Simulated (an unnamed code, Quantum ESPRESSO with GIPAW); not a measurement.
## 7Li and 35Cl NMR of LiCl, calculated

Wanted: NMR shieldings for each site of LiCl.

Main program and level: Quantum ESPRESSO with GIPAW 8.0dev (patched build); DFT, PBE, plane-wave PAW (pslibrary 1.0.0 recipes), scalar-relativistic, GIPAW; a patched development version of the program.

The database entry behind the starting cell differs from later determinations by our own check (0.1 to 0.3 % short, probably kX units), so it need not match the best structure at ambient conditions.

### 1. The starting structure

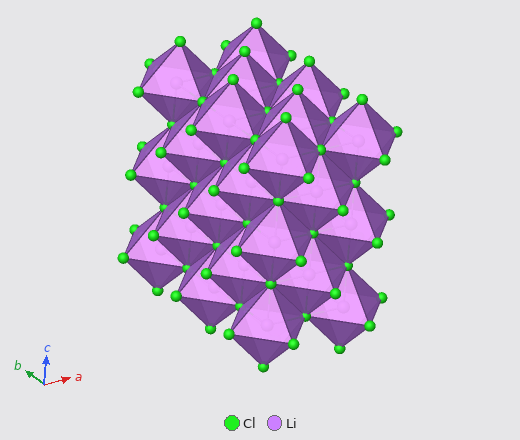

Start, viewed from a free direction; chlorine green, lithium purple. 1×2×2 cells are drawn. This picture shows the conventional cell, with its axes. Some periodic images of atoms are drawn too.

The cell is an entry of the Crystallography Open Database; it need not be the form that is stable at ambient conditions.

### 2. Self-consistent run

GIPAW is a response on top of the ground state, so the wavefunctions come first. Their errors pass straight into the induced current, hence the tight threshold. No empty states are asked for: the response is solved without them. The mesh has a spacing of 0.36 Å⁻¹ at most. The PAW files were made with ld1.x from the pslibrary 1.0.0 recipes, with GIPAW reconstruction switched on.

Contents of scf.in:

```
&control
  calculation = 'scf'
  prefix = 'x'
  outdir = './tmp/'
  pseudo_dir = './'
/
&system
  ibrav = 0
  nat = 2
  ntyp = 2
  ecutwfc = 55
  ecutrho = 330
  nbnd = 5
/
&electrons
  conv_thr = 1.0d-10
  mixing_beta = 0.7
  electron_maxstep = 100
/
ATOMIC_SPECIES
  Cl 35.450 Cl.pbe-n-kjpaw_psl.1.0.0-gipaw.UPF
  Li 6.940 Li.pbe-sl-kjpaw_psl.1.0.0-gipaw.UPF
CELL_PARAMETERS angstrom
  0.00000000 2.56477000 2.56477000
  2.56477000 0.00000000 2.56477000
  2.56477000 2.56477000 0.00000000
ATOMIC_POSITIONS crystal
  Cl 0.50000000 0.50000000 0.50000000
  Li 0.00000000 0.00000000 0.00000000
K_POINTS automatic
  6 6 6 0 0 0
```

Started as:

```
$ mpirun -np 4 pw.x -nk 4 -in scf.in > scf.out
```

Output:

```text
using ibrav=0 with symmetry is DISCOURAGED, use correct ibrav instead

     bravais-lattice index     =            0
     lattice parameter (alat)  =       6.8543  a.u.
     unit-cell volume          =     227.7046 (a.u.)^3
     number of atoms/cell      =            2
     number of atomic types    =            2
     number of electrons       =        10.00
     number of Kohn-Sham states=            5
     kinetic-energy cutoff     =      55.0000  Ry
     charge density cutoff     =     330.0000  Ry
     scf convergence threshold =      1.0E-10
     mixing beta               =       0.7000
     number of iterations used =            8  plain     mixing
     Exchange-correlation= SLA-PW-PBX-PBC
                           (   1   4   3   4   0   0   0)
[...]
Cl                7.00    35.45000     Cl( 1.00)
     Li                3.00     6.94000     Li( 1.00)

     48 Sym. Ops., with inversion, found
[...]
number of k points=    16
[...]
Dense  grid:    23049 G-vectors     FFT dimensions: (  40,  40,  40)

     Smooth grid:    12507 G-vectors     FFT dimensions: (  36,  36,  36)

     Check: negative core charge=   -0.000002

     Initial potential from superposition of free atoms

     starting charge       9.9954, renormalised to      10.0000
     Starting wfcs are    9 randomized atomic wfcs

     Self-consistent Calculation

     iteration #  1     ecut=    55.00 Ry     beta= 0.70
     Davidson diagonalization with overlap
     ethr =  1.00E-02,  avg # of iterations =  1.0

     Threshold (ethr) on eigenvalues was too large:
     Diagonalizing with lowered threshold

     Davidson diagonalization with overlap
     ethr =  2.99E-04,  avg # of iterations =  3.3

     total energy              =     -94.63409078 Ry
     estimated scf accuracy    <       0.02350776 Ry

     iteration #  2     ecut=    55.00 Ry     beta= 0.70
     Davidson diagonalization with overlap
     ethr =  2.35E-04,  avg # of iterations =  2.4

     total energy              =     -94.64131437 Ry
     estimated scf accuracy    <       0.00369076 Ry

     iteration #  3     ecut=    55.00 Ry     beta= 0.70
[...]
total energy              =     -94.64221820 Ry
     estimated scf accuracy    <       0.00012132 Ry

[...]
total energy              =     -94.64233203 Ry
[...]
iteration # 10     ecut=    55.00 Ry     beta= 0.70
     Davidson diagonalization with overlap
     ethr =  5.88E-12,  avg # of iterations =  4.0

     total energy              =     -94.64233203 Ry
     estimated scf accuracy    <          1.5E-10 Ry

     iteration # 11     ecut=    55.00 Ry     beta= 0.70
     Davidson diagonalization with overlap
     ethr =  1.51E-12,  avg # of iterations =  2.1

     End of self-consistent calculation
     [one-electron energies left out]

!    total energy              =     -94.64233203 Ry
     total all-electron energy =      -938.310924 Ry
     estimated scf accuracy    <          4.5E-12 Ry

     The total energy is the sum of the following terms:
     one-electron contribution =     -10.68251698 Ry
     hartree contribution      =       8.09867670 Ry
     xc contribution           =     -14.54938143 Ry
     ewald contribution        =     -32.15486348 Ry
     one-center paw contrib.   =     -45.35424684 Ry

     convergence has been achieved in  11 iterations
[...]
JOB DONE.
```

Wall time 6.6 s (4 MPI ranks of AMD EPYC 7R43, shared host); peak memory 0.39 GiB; 25 s of CPU time.

It converged in 11 cycles to an estimated accuracy of 4e-12 Ry, on 16 irreducible k-points.

### 3. Magnetic response

A uniform field breaks periodicity, so gipaw.x applies it as a wave of small q and takes the limit. It solves for the first-order states, builds the induced current and gets the field at each nucleus by Biot–Savart; the PAW spheres add what the smooth waves miss near the nuclei. pawproj makes the reconstruction use the PAW data sets' own projectors.

Contents of nmr.in:

```
&inputgipaw
  job = 'nmr'
  prefix = 'x'
  tmp_dir = './tmp/'
  restart_mode = 'from_scratch'
  verbosity = 'low'
  q_gipaw = 0.01
  spline_ps = .true.
  conv_threshold = 1.0d-14
  use_nmr_macroscopic_shape = .false.
  pawproj(1) = .true.
  pawproj(2) = .true.
/
```

Started as:

```
$ mpirun -np 4 gipaw.x -in nmr.in > nmr.out
```

Output:

```text
[banner, memory and clock lines left out]
[a note of our patched build left out]

     Parallelizing q-star over 1 images

     IMPORTANT: XC functional enforced from input :
     Exchange-correlation= PBE
                           (   1   4   3   4   0   0   0)
     Any further DFT definition will be discarded
     Please, verify this is what you really want

     Check: negative core charge=   -0.000002
[...]
alpha_pv=     87.0158 eV

     spline_ps is .false., expect some extrapolation errors

     q-space interpolation up to    66.00 Rydberg

     GIPAW job: nmr
     NMR macroscopic correction: no
[...]
Computing the magnetic susceptibility     isolve=0    ethr=  0.1000E-13
     Starting from scratch
     k-point #    1 of    16      pool #  1    cpu time:       1.3
[...]
End of magnetic susceptibility calculation

     f-sum rule (1st term):
            -9.4739         -0.0000         -0.0000
            -0.0000         -9.4739         -0.0000
            -0.0000         -0.0000         -9.4739

     f-sum rule (2nd term):
            -0.1293         -0.0000          0.0000
             0.0000         -0.1293          0.0000
            -0.0000          0.0000         -0.1293

     f-sum rule (should be    -9.5997):
            -9.6032         -0.0000         -0.0000
            -0.0000         -9.6032         -0.0000
            -0.0000         -0.0000         -9.6032

[... susceptibilities left out ...]
     Contributions to the NMR chemical shifts: -------------------------------

     Macroscopic shape contribution in ppm:                    0.00
             0.0000          0.0000          0.0000
             0.0000          0.0000          0.0000
             0.0000          0.0000          0.0000

     Core contribution in ppm:

     Atom  1  Cl  pos: (  0.707107  0.707107  0.707107)  core sigma:        1050.85
     Atom  2  Li  pos: (  0.000000  0.000000  0.000000)  core sigma:           0.00

     Bare contribution in ppm:

     Atom  1  Cl  pos: (  0.707107  0.707107  0.707107)  bare sigma:          79.58
[...]
Atom  2  Li  pos: (  0.000000  0.000000  0.000000)  bare sigma:          10.62
[...]
Diamagnetic contribution in ppm:

     Atom  1  Cl  pos: (  0.707107  0.707107  0.707107)  dia sigma:          -8.14
[...]
Atom  2  Li  pos: (  0.000000  0.000000  0.000000)  dia sigma:          71.50
[...]
Paramagnetic contribution in ppm:

     Atom  1  Cl  pos: (  0.707107  0.707107  0.707107)  para sigma:        -365.96
[...]
Atom  2  Li  pos: (  0.000000  0.000000  0.000000)  para sigma:          -1.41
[...]
Paramagnetic US occ-occ contribution in ppm:

     Atom  1  Cl  pos: (  0.707107  0.707107  0.707107)  para_oo sigma:          -0.45
[...]
Atom  2  Li  pos: (  0.000000  0.000000  0.000000)  para_oo sigma:          -0.00
[...]
Paramagnetic US L_R Q_R contribution in ppm:

     Atom  1  Cl  pos: (  0.707107  0.707107  0.707107)  para_lq sigma:         154.21
[...]
Atom  2  Li  pos: (  0.000000  0.000000  0.000000)  para_lq sigma:          -0.08
[...]
Total NMR chemical shifts in ppm: ---------------------------------------
     (adopting the Simpson convention for anisotropy and asymmetry)-----------

     Atom  1  Cl  pos: (  0.707107  0.707107  0.707107)  Total sigma:         910.10
           910.0994          0.0000         -0.0000
             0.0000        910.0994          0.0000
             0.0000          0.0000        910.0994

     Cl      1    anisotropy:     -0.00    eta:    0.0000
[...]
Atom  2  Li  pos: (  0.000000  0.000000  0.000000)  Total sigma:          80.62
            80.6225          0.0000         -0.0000
             0.0000         80.6225          0.0000
            -0.0000         -0.0000         80.6225

     Li      2    anisotropy:      0.00    eta:    0.0000
[...]
```

It took 28 s on 4 MPI ranks; peak memory 0.26 GiB; 1.9 min of CPU time.

The f-sum rule is met to 0.0035 of 9.6 (0.04 %). Converged shieldings require that this miss be small, but a small miss does not prove them.

From the symmetric part of each tensor, with principal values σ11 ≤ σ22 ≤ σ33: σ_iso is their mean, the span is σ33 − σ11 and the skew 3(σ_iso − σ22)/span. (gipaw.x prints an anisotropy in another convention.)

```
site  atom no.  atoms in cell  σ_iso (ppm)  span (ppm)  skew
  Cl         1              1        910.1         0.0     -
  Li         2              1        80.62        0.00     -
```

The macroscopic shape term is switched off. For a spherical sample the valence susceptibility of this run would add about 11 ppm to every site, a rough estimate, since the susceptibility converges slowly and lacks part of the PAW terms. Differences within the crystal don't depend on it, but shieldings of different compounds can't be compared to better than a few ppm without it.

Cl and Li sit on cubic site symmetry, where the tensor must be isotropic.

### 4. From shieldings to shifts

A shielding is counted from the bare nucleus and a shift from a reference compound, with the opposite sign. Here the reference is a mean over several measured solids, with the slope held at one.

To turn shieldings into shifts, lines fitted to measured solids are used. 7Li: δ = (87.58 − σ), zero at aqueous Li+, fitted to 4 measured values, from Li2O, Li2S, LiBr and LiF, with a scatter of 0.53 ppm r.m.s. (this compound left out), with σ taken with the shape term of a sphere (10.5 ppm here). Kinds of site that fitted badly were split off after the misses were seen, so the scatter is that of the points kept.

Covalently bonded atoms count as neighbours within 1.18 times the sum of their radii. Otherwise a cation's neighbours lie within 1.2 times its shortest bond (1.3 for large cations, each anion's radius taken off where they differ), and an anion's are the cations that count it.

```
site  atom no.  atoms in cell  surroundings  bonds (Å)  δ_iso (ppm)
  Cl         1              1  bound to Li6      2.565            -
  Li         2              1         LiCl6      2.565        -3.55
```

### 5. Other settings and structures

Each row names what was changed: another mesh tests the sampling of the zone; another cutoff tests the basis; another functional shows how far the paramagnetic term hangs on the exchange-correlation form.

Changes of σ_iso (ppm) against the run above (PBE, cutoffs 55 and 330 Ry, mesh 6×6×6, 2.3 min). Times are CPU times of pw.x and gipaw.x together, on 4 MPI ranks of AMD EPYC 7R43, shared host; on a shared host they are rough. A run is marked as doubtful where the f-sum miss passes 0.015 electrons, or that much for each three atoms in larger cells (with Tl, Pb, Hg, Bi or Sn a third of that, or a mesh spacing over 0.26 Å⁻¹), or where the susceptibility is unphysically large.

```
                                      run  CPU time  f-sum miss     Cl     Li
                               mesh 7×7×7   2.8 min      7.0e-4   +1.4  +0.01
cutoffs 40 and 330 Ry (coarse on purpose)   1.8 min      0.0038   +1.2  +0.09
                      mesh 4×4×4 (marked)      84 s       0.071  -26.0  -0.26
                                 Wu-Cohen   2.2 min      0.0040  -14.8  -0.13
                    cutoffs 70 and 420 Ry   2.7 min      0.0035   -0.3  -0.02
```

The largest move is -26.0 ppm, on Cl, from mesh 4×4×4.

### 6. Summary of results

| Item | Value |
| --- | --- |
| 7Li shift | -3.55 ppm |
| 35Cl shielding without shape term | 910.1 ppm |

7Li has one site (LiCl6), with isotropic shift -3.55 ppm. Going to mesh 7×7×7 changes no isotropic shielding by more than 1.4 ppm, a first measure of the error left in that respect. Going to cutoffs 70 and 420 Ry changes no isotropic shielding by more than 0.34 ppm, so the main run is converged in that respect. The largest change with the functional is 14.8 ppm in absolute shielding; part of that drops out once each functional has its own reference line. This build of gipaw.x prints that it is not audited and that its numbers are no references by themselves. It also reports spline_ps as false although the input sets it; why was not traced. pw.x warned of eigenvalues not converged in some cycles of 1 ground-state run, which then met the threshold. 1 further run of this session failed or came with warnings and is not shown (1 ended with a warning from the program).

[Banner, clock, file and message-heading lines were taken out of the pw.x and gipaw.x logs.]

[Logs are printed without paths, hosts, clocks, repeated set-up lines and the standing remarks that a program may print on its own settings, such as how far it seeks lower states.]

[Hosts, paths, dates, database ids (printed as entryN), source tags and the programs' standing remarks are cut or masked in the printed files.]

[Where no reference line passes its bar on scatter, no shift is given, so a measured shift of this compound may stand uncompared.]
